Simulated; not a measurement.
# H_i (bond centre, by S) in MgS (Fm-3m), charge +1

Aim: the structure, spin and electronic states of H_i (bond centre, by S) in MgS (Fm-3m) with charge +1. The model is a cell of 54 host atoms with 1 H put in.

Method: plane-wave PAW DFT, PBEsol; relaxation and single points of a defect supercell at fixed charge in a uniform background.

## 1. The structure

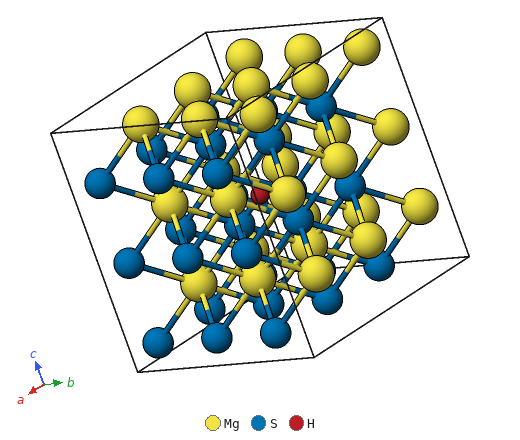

The starting structure, seen slightly off an axis (magnesium yellow, sulfur blue, hydrogen red).

The cell holds 55 atoms: 27 Mg, 27 S and 1 H. Cell: a = 10.992 Å, b = 10.992 Å, c = 10.992 Å, α = 60.0°, β = 60.0°, γ = 60.0°. It derives from MgS (space group Fm-3m). Nearest the centre at fractional (0.417, 0.583, 0.583): H55 at 0.00 Å, S28 at 1.30 Å, Mg35 at 1.30 Å, Mg51 at 2.90 Å, Mg47 at 2.90 Å, Mg29 at 2.90 Å, Mg33 at 2.90 Å, S16 at 2.90 Å. The cell carries charge +1.

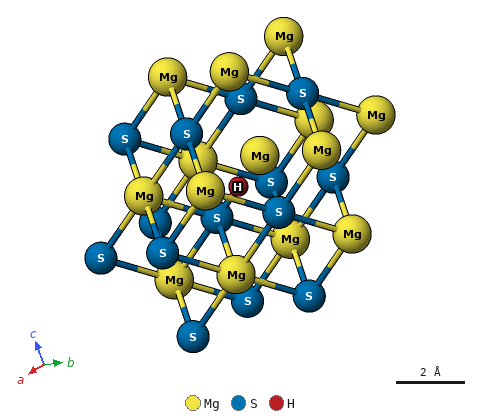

The atoms within 5 Å of the centre.

As a file:

```xyz
55
Lattice="0.0000 7.7729 7.7729 7.7729 0.0000 7.7729 7.7729 7.7729 0.0000" Properties=species:S:1:pos:R:3 pbc="T T T"
Mg    0.0000    0.0000    0.0000
S     2.5910    2.5910    2.5910
Mg    2.5910    2.5910    0.0000
S     5.1819    5.1819    2.5910
Mg    5.1819    5.1819    0.0000
S     7.7729    7.7729    2.5910
Mg    2.5910    0.0000    2.5910
S     5.1819    2.5910    5.1819
Mg    5.1819    2.5910    2.5910
S     7.7729    5.1819    5.1819
Mg    7.7729    5.1819    2.5910
S    10.3638    7.7729    5.1819
Mg    5.1819    0.0000    5.1819
S     7.7729    2.5910    7.7729
Mg    7.7729    2.5910    5.1819
S    10.3638    5.1819    7.7729
Mg   10.3638    5.1819    5.1819
S    12.9548    7.7729    7.7729
Mg    0.0000    2.5910    2.5910
S     2.5910    5.1819    5.1819
Mg    2.5910    5.1819    2.5910
S     5.1819    7.7729    5.1819
Mg    5.1819    7.7729    2.5910
S     7.7729   10.3638    5.1819
Mg    2.5910    2.5910    5.1819
S     5.1819    5.1819    7.7729
Mg    5.1819    5.1819    5.1819
S     7.7729    7.7729    7.7729
Mg    7.7729    7.7729    5.1819
S    10.3638   10.3638    7.7729
Mg    5.1819    2.5910    7.7729
S     7.7729    5.1819   10.3638
Mg    7.7729    5.1819    7.7729
S    10.3638    7.7729   10.3638
Mg   10.3638    7.7729    7.7729
S    12.9548   10.3638   10.3638
Mg    0.0000    5.1819    5.1819
S     2.5910    7.7729    7.7729
Mg    2.5910    7.7729    5.1819
S     5.1819   10.3638    7.7729
Mg    5.1819   10.3638    5.1819
S     7.7729   12.9548    7.7729
Mg    2.5910    5.1819    7.7729
S     5.1819    7.7729   10.3638
Mg    5.1819    7.7729    7.7729
S     7.7729   10.3638   10.3638
Mg    7.7729   10.3638    7.7729
S    10.3638   12.9548   10.3638
Mg    5.1819    5.1819   10.3638
S     7.7729    7.7729   12.9548
Mg    7.7729    7.7729   10.3638
S    10.3638   10.3638   12.9548
Mg   10.3638   10.3638   10.3638
S    12.9548   12.9548   12.9548
H     9.0683    7.7729    7.7729
```

The host's dielectric constants go in as inputs: 5.53 for the electrons alone, 14.81 with the ions, from a response run on this crystal (DFPT, PBEsol) at that run's own cell.

The cell's shortest repeat is 11.0 Å.

## 2. Relaxation, PBEsol

Random displacements of about 0.05 Å break the site symmetry at the start, so that the relaxation can reach a distorted minimum if there is one. Forces are taken at one point at (¼, ¼, ¼). The cell holds 1 electron fewer than the neutral one, with a uniform background that keeps it neutral on the whole.

File qp1.relax/input.yaml:

```yaml
crystal:
  lattice:
    - [0.0, 2.59095128, 2.59095128]
    - [2.59095128, 0.0, 2.59095128]
    - [2.59095128, 2.59095128, 0.0]
  atoms:
    - { symbol: Mg, position: [0.0, 0.0, 0.0] }
    - { symbol: S, position: [0.5, 0.5, 0.5] }
  supercell: [3, 3, 3]
  defects:
    - { interstitial: { symbol: H, position: [0.416667, 0.583333, 0.583333] } }
total_charge: 1
basis:
  ecutwfc: 420
  xc_grid: 2
hamiltonian:
  xc: pbesol
kpoints:
  mp_grid: { grid: [1, 1, 1], shift: [0.25, 0.25, 0.25] }
scf:
  occupations: { method: fixed }
  max_iter: 100
output:
  forces: true
  charged_corrections: { epsilon: 5.53, static_epsilon: 14.81 }
relax:
  f_tol: 0.02
  max_steps: 80
  random_displacement: { amplitude: 0.05, seed: 3388 }
checkpoint:
  write: "../qp1.relax.run"
  compress: false
  write_wavefunctions: true
  write_every: 100000
```

Command:

```
$ dft run input.yaml --threads 4 --pin off --max-ram 7536MiB --backend cpu --events-out ev --progress --plain --runs-dir out
```

Numbers of over 12 decimals in the logs are rounded to 6 here.

What it wrote:

```text
[... repeated set-up lines and file paths are left out, and long positions are rounded to six places ...]
Engine: dft, aarch64-unknown-linux-gnu
Pseudopotentials: kind: paw
Pseudopotential: Mg, paw, valence charge 10, recommended cutoff 420 eV (normal), Mg.paw
Pseudopotential: S, paw, valence charge 6, recommended cutoff 420 eV (normal), S.paw
Pseudopotential: H, paw, valence charge 1, recommended cutoff 420 eV (normal), H.paw
Functional definition: PBEsol
  exchange = pbesol_x
  correlation = pbesol_c
Crystal: 55 atoms, lattice volume = 939.229 Å³
Basis set: ecut = 420 eV, 18197 PW (Γ), exchange–correlation on 150×150×150 points (8 copies of the dense FFT grid, shifted against one another)
Bands: 271, of which v1, the nominal top of the filled ones, is band 216 counted from 1 (215 counted from 0)
Symmetry: 1 space group operations
k-points: 1
Non-local potential: Mg, projectors of the file, l = 0: 3, l = 1: 2, l = 2: 1
Non-local potential: S, projectors of the file, l = 0: 2, l = 1: 2, l = 2: 2
Non-local potential: H, projectors of the file, l = 0: 2, l = 1: 1
PAW form: soft (Blöchl's): semilocal exchange-correlation on the pseudo side does not see the compensation charge
PAW frozen core: Mg, regenerated for the run's functional, and the local potential with it (the file was generated under x = pbe(κ = 0.804, μ = 0.219515), c = pbe(β = 0.066725))
PAW frozen core: S, regenerated for the run's functional, and the local potential with it (the file was generated under x = pbe(κ = 0.804, μ = 0.219515), c = pbe(β = 0.066725))
PAW one-centre angular grid: Mg, 110 points (default); XC on 64 Gauss nodes
PAW one-centre angular grid: S, 110 points (default); XC on 64 Gauss nodes
PAW one-centre angular grid: H, 110 points (default); XC on 64 Gauss nodes
Initial density: superposition of atomic densities (neutral atoms scaled as one to the charged cell's electrons: chi_scale 0, normalization atom), corrected by the library's trained network
Initial wavefunctions: pseudopotential atomic-orbital guess
Functional: x = pbesol(κ = 0.804, μ = 0.123457), c = pbesol(β = 0.046)
SCF iter   1: F=—  HF=-75613.908347 eV  |F-HF|=—  |Δ(HF+E_count)|=         —  Δρ=5.45e-3  dr2=6.37e-1  ethr=1.77e-3  ⟨swp⟩=5.0  Hψ=812  notcnv=0  defer=53
preconditioner: auto → Resta (q_TF=auto, 2.397 Å⁻¹)  ε∞=3.8  [insulator: Δε(μ)=2.473 eV  Ē_g=10.607 eV  n_scr=228 (ndim 8)  ℏωp=17.8 eV  f_vac=0.000  ε∞_Penn≈3.8]
SCF iter   2: F=—  HF=-75613.743752 eV  |F-HF|=—  |Δ(HF+E_count)|=   1.65e-1  Δρ=2.93e-3  dr2=1.62e-1  ethr=1.48e-4  ⟨swp⟩=3.0  Hψ=401  notcnv=0  defer=53
SCF iter   3: F=—  HF=-75613.684160 eV  |F-HF|=—  |Δ(HF+E_count)|=   5.96e-2  Δρ=6.09e-4  dr2=7.04e-3  ethr=3.74e-5  ⟨swp⟩=4.0  Hψ=420  notcnv=0  defer=53
SCF iter   4: F=—  HF=-75613.681960 eV  |F-HF|=—  |Δ(HF+E_count)|=   2.20e-3  Δρ=1.58e-4  dr2=3.41e-4  ethr=1.63e-6  ⟨swp⟩=3.0  Hψ=478  notcnv=0  defer=53
SCF iter   5: F=—  HF=-75613.681928 eV  |F-HF|=—  |Δ(HF+E_count)|=   3.17e-5  Δρ=3.01e-5  dr2=1.16e-5  ethr=7.90e-8  ⟨swp⟩=2.0  Hψ=332  notcnv=0  defer=53
SCF iter   6: F=-75613.681927 eV  HF=-75613.681927 eV  |F-HF|=6.70e-8  |Δ(HF+E_count)|=   6.40e-7  Δρ=7.80e-6  dr2=5.54e-7  ethr=2.31e-9  ⟨swp⟩=4.0  Hψ=792  notcnv=0
SCF 1 converged in 6 iterations: F = -75613.681927 eV  dr2 = 5.54e-7
  greatest PAW one-centre occupation: 1.000 electrons in one spin orbital (limit 2), on the Mg atom at site 34 (counted from 0), in its partial waves of l = 1
relax step   1: F+E_penalty+E_count = -75613.68192705 eV  Δ(F+E_penalty+E_count) = +0.000e0 eV  max|allowed force component| = 8.525e0 eV/Å  Δτ_max = 0.0000 Å  (6 SCF iters, dr2 threshold 1.00e-5 eV, accepted)
[... the SCF cycles and remarks between the steps are left out from here to the last step ...]
relax step   2: F+E_penalty+E_count = -75615.36629159 eV  Δ(F+E_penalty+E_count) = -1.684e0 eV  max|allowed force component| = 4.397e0 eV/Å  Δτ_max = 0.1956 Å  (5 SCF iters, dr2 threshold 1.00e-4 eV, accepted)
relax step   3: F+E_penalty+E_count = -75616.05654243 eV  Δ(F+E_penalty+E_count) = -6.903e-1 eV  max|allowed force component| = 2.932e0 eV/Å  Δτ_max = 0.2000 Å  (4 SCF iters, dr2 threshold 1.00e-4 eV, accepted)
relax step   4: F+E_penalty+E_count = -75616.41443892 eV  Δ(F+E_penalty+E_count) = -3.579e-1 eV  max|allowed force component| = 1.546e0 eV/Å  Δτ_max = 0.1916 Å  (4 SCF iters, dr2 threshold 1.00e-4 eV, accepted)
relax step   5: F+E_penalty+E_count = -75616.60150731 eV  Δ(F+E_penalty+E_count) = -1.871e-1 eV  max|allowed force component| = 7.269e-1 eV/Å  Δτ_max = 0.1970 Å  (4 SCF iters, dr2 threshold 1.00e-4 eV, accepted)
relax step   6: F+E_penalty+E_count = -75616.72332662 eV  Δ(F+E_penalty+E_count) = -1.218e-1 eV  max|allowed force component| = 4.758e-1 eV/Å  Δτ_max = 0.2000 Å  (4 SCF iters, dr2 threshold 1.00e-4 eV, accepted)
relax step   7: F+E_penalty+E_count = -75616.79191818 eV  Δ(F+E_penalty+E_count) = -6.859e-2 eV  max|allowed force component| = 1.892e-1 eV/Å  Δτ_max = 0.2000 Å  (4 SCF iters, dr2 threshold 5.00e-5 eV, accepted)
relax step   8: F+E_penalty+E_count = -75616.80947599 eV  Δ(F+E_penalty+E_count) = -1.756e-2 eV  max|allowed force component| = 7.464e-2 eV/Å  Δτ_max = 0.1126 Å  (5 SCF iters, dr2 threshold 5.66e-6 eV, accepted)
relax step   9: F+E_penalty+E_count = -75616.81455450 eV  Δ(F+E_penalty+E_count) = -5.079e-3 eV  max|allowed force component| = 3.583e-2 eV/Å  Δτ_max = 0.0262 Å  (5 SCF iters, dr2 threshold 8.67e-7 eV, accepted)
relax step  10: F+E_penalty+E_count = -75616.81422734 eV  Δ(F+E_penalty+E_count) = +3.272e-4 eV  max|allowed force component| = 5.779e-2 eV/Å  Δτ_max = 0.0280 Å  (5 SCF iters, rejected (line search))
SCF iter   1: F=—  HF=-75616.815279 eV  |F-HF|=—  |Δ(HF+E_count)|=         —  Δρ=3.52e-4  dr2=8.13e-4  ethr=1.84e-6  ⟨swp⟩=5.0  Hψ=622  notcnv=0  defer=53
SCF iter   2: F=—  HF=-75616.815144 eV  |F-HF|=—  |Δ(HF+E_count)|=   1.35e-4  Δρ=1.90e-4  dr2=2.39e-4  ethr=1.88e-7  ⟨swp⟩=2.0  Hψ=379  notcnv=0  defer=53
SCF iter   3: F=—  HF=-75616.815089 eV  |F-HF|=—  |Δ(HF+E_count)|=   5.48e-5  Δρ=1.66e-5  dr2=2.88e-6  ethr=5.52e-8  ⟨swp⟩=2.0  Hψ=396  notcnv=0  defer=47
SCF iter   4: F=—  HF=-75616.814842 eV  |F-HF|=—  |Δ(HF+E_count)|=   2.48e-4  Δρ=5.51e-6  dr2=2.91e-7  ethr=6.67e-10  ⟨swp⟩=2.0  Hψ=413  notcnv=0  defer=47
SCF iter   5: F=-75616.814842 eV  HF=-75616.814842 eV  |F-HF|=6.49e-9  |Δ(HF+E_count)|=   1.59e-8  Δρ=9.62e-7  dr2=1.52e-8  ethr=2.31e-11  ⟨swp⟩=4.0  Hψ=800  notcnv=0
SCF 11 converged in 5 iterations: F = -75616.814842 eV  dr2 = 1.52e-8
relax step  11: F+E_penalty+E_count = -75616.81484161 eV  Δ(F+E_penalty+E_count) = -2.871e-4 eV  max|allowed force component| = 1.327e-2 eV/Å  Δτ_max = 0.0124 Å  (5 SCF iters, accepted)
NSCF: frozen V_eff on 1 k-points
the band table was solved once a step of the walk had ended and its energy, with any forces and stress, was formed, with the checks that follow a solve (1123 applications of the Hamiltonian). They found nothing against the state; [...]
SCF converged after 5 iterations
Free energy (F): -75616.814842 eV
Harris-Foulkes:  -75616.814842 eV  (|F-HF|=6.49e-9)
Internal energy: -75616.814842 eV  (E = F + TS)
E sigma→0 (E₀):  -75616.814842 eV
Fermi energy:    6.494948 eV
--- Per-component energies (eV) ---
  E_band       = -8862.671479
  E_kinetic    = 5016.692936
  E_local      = -44834.711852  (includes V_loc(G=0)·N_el)
  E_nonlocal   = 3353.320640
  E_hartree    = 15950.378231
  E_xc         = -3417.281117
  E_vxc        = -3426.527926  (∫ρ·V_xc dr)
  E_paw        = -23374.455130  (= ΣΔE_a)
  E_vpaw       = -872.200658  (= ΣTr[D̂ρ^β])
  E_aug_tail   = -0.001101  (compensation charges beyond the density's cutoff)
  E_ewald      = -28314.019361
  E_core_change = 3.261912  (= ΣΔE_core)
  E_smearing   = -0.000000  (= −TS)
  E_closure    = -0.000000  (closes the sum)
  E_deformation_potential = 13.695872  (in the stress; not in F)
  Σ components = -75616.814842   (vs F -75616.814842, Δ=0.00e0)
--- Forces (eV/Å), atoms counted from 1 ---
  atom   1  Mg     0.00742252    -0.00361677    -0.00295579
  atom   2  S     -0.00149371     0.00353636    -0.00111365
  [... 9 atoms left out ...]
  atom  12  S     -0.00327162    -0.00092428     0.00578707
  [... 15 atoms left out ...]
  atom  28  S      0.01142761    -0.00934647     0.00884963
  atom  29  Mg    -0.00110174     0.00283021    -0.00851834
  atom  30  S     -0.00171716    -0.00387858     0.00226635
  [... 2 atoms left out ...]
  atom  33  Mg    -0.00509776    -0.01018436     0.00239449
  atom  34  S     -0.00438190     0.00504331    -0.00911916
  atom  35  Mg     0.00673995     0.00371538    -0.00158267
  [... 11 atoms left out ...]
  atom  47  Mg    -0.00304870     0.01107203     0.00056818
  [... 3 atoms left out ...]
  atom  51  Mg    -0.00627778     0.00169562     0.01205704
  [... 3 atoms left out ...]
  atom  55  H     -0.00516992     0.00411655    -0.00690100
  max |Σ_I F_I| component: 1.58e-5 eV/Å
--- Charged-cell corrections in eV (Makov–Payne, q = +1.000 e, ε = 14.810) ---
  F (periodic)     = -75616.814842  (uncorrected; the corrections below are reported, never added to it)
  E_corr1          = +0.143378  (monopole, q²α_M/2εL)
  F Makov-Payne    = -75616.671464  (F + E_corr1; no measured alignment; for a localised charge, not one spread in a band: unchecked)
  no potential alignment in this run, which stands beside a crystal: run the host's input off dft write-host-input, and read the two finished runs by dft place-levels (neither reads a slab, a wire or a sheet, whose cell leaves a vacuum)
--- Band table (eV) ---
  k-point 0: bands = ["-67.9198", "-67.9155", "-67.9072", "-67.9035", [... 263 left out ...] "13.8063", "13.8211", "13.9436", "13.9843"]
--- Relaxed structure (11 steps of the walk, 10 accepted, 0 SCFs on fresh bases) ---
  F+E_penalty+E_count = -75616.81484161 eV   max|allowed force component| = 1.327e-2 eV/Å
  atoms:
    - { symbol: Mg, position: [-0.001801, 0.002235, 0.001832] }
    - { symbol: S, position: [0.165433, 0.163599, 0.169129] }
    [... 9 atoms left out ...]
    - { symbol: S, position: [0.161913, 0.497583, 0.837951] }
    [... 15 atoms left out ...]
    - { symbol: S, position: [0.499596, 0.501637, 0.503291] }
    - { symbol: Mg, position: [0.320961, 0.327805, 0.678641] }
    - { symbol: S, position: [0.495131, 0.499707, 0.834847] }
    [... 2 atoms left out ...]
    - { symbol: Mg, position: [0.327325, 0.669210, 0.331150] }
    - { symbol: S, position: [0.497306, 0.820954, 0.500976] }
    - { symbol: Mg, position: [0.308141, 0.671748, 0.692358] }
    [... 11 atoms left out ...]
    - { symbol: Mg, position: [0.669155, 0.328047, 0.672912] }
    [... 3 atoms left out ...]
    - { symbol: Mg, position: [0.688644, 0.671730, 0.311877] }
    [... 3 atoms left out ...]
    - { symbol: H, position: [0.496274, 0.635248, 0.499923] }
```

The job ended after 1.7 min (4 threads of Arm Neoverse V1, shared host; peak memory 1.6 GiB).

Relaxation path:

```tsv
step	energy less that of the first step (eV)	largest force component (eV/Å)
1	0.0000	8.5248
2	-1.6844	4.3968
3	-2.3746	2.9319
4	-2.7325	1.5459
5	-2.9196	0.7269
6	-3.0414	0.4758
7	-3.1100	0.1892
8	-3.1275	0.0746
9	-3.1326	0.0358
10	-3.1323	0.0578
11	-3.1329	0.0133
```

Relaxation step 10 was tried and not accepted.

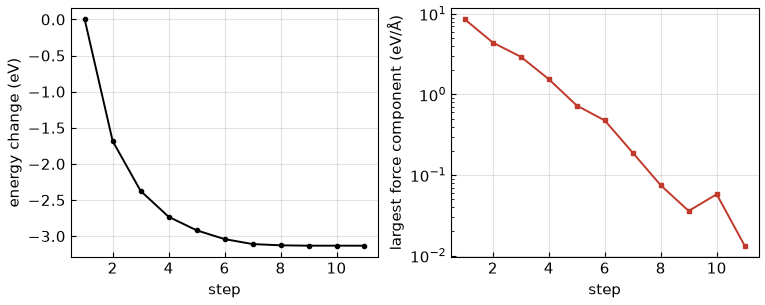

Energy and largest force along the relaxation.

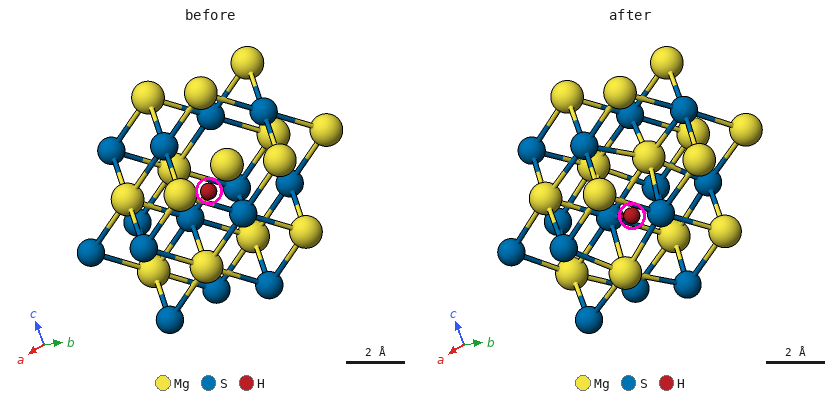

Before and after: the atoms that start within 5 Å of the centre. H55, which moves most, is ringed if it is among them.

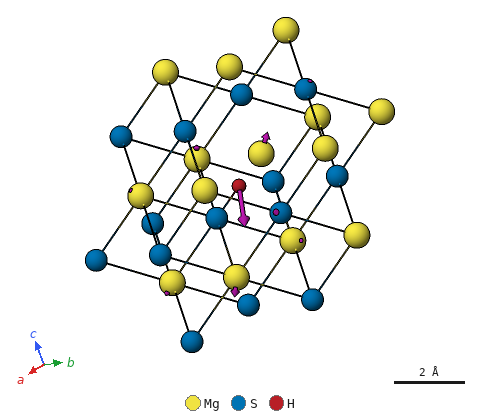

Displacements in the relaxation from the typed sites near the centre, exaggerated, the mean shift taken out; the longest in the cell stands for 1.05 Å.

The atoms that moved most (Å, from the sites as typed, ahead of the random displacement, the mean shift of all atoms taken out):

```tsv
atom	dx	dy	dz	length
H55	-0.247	-0.029	1.025	1.055
Mg35	0.237	0.005	-0.154	0.282
Mg51	-0.130	0.005	0.213	0.250
S34	-0.091	-0.013	-0.114	0.147
Mg29	0.048	-0.002	-0.136	0.144
Mg45	-0.112	-0.002	0.024	0.115
S18	0.081	0.003	-0.011	0.082
Mg47	0.005	0.069	-0.019	0.071
```

The largest force component ends at 0.0133 eV/Å, within the tolerance of 0.02 eV/Å. The energy fell by 3.13 eV, counted from the randomly displaced start.

Neighbours of H55 at the end:

```tsv
atom	distance (Å)
S28	1.433
S34	2.053
Mg51	2.134
Mg35	2.135
Mg33	3.015
Mg47	3.067
S32	3.152
S16	3.152
S46	3.203
S30	3.203
```

(Continued in part 2 of 2.)

[Logs are printed without paths, hosts, clocks, repeated set-up lines and the standing remarks that a program may print on its own settings, such as how far it seeks lower states.]

[Hosts, paths, dates, database ids (printed as entryN), source tags and the programs' standing remarks are cut or masked in the printed files.]

[A defect's name tells the site on which it was built; relaxed atoms can leave that site.]

[For some hosts the program warned that the k-mesh of the response run may be too coarse for force constants and the static dielectric constant; such warnings are not shown here.]
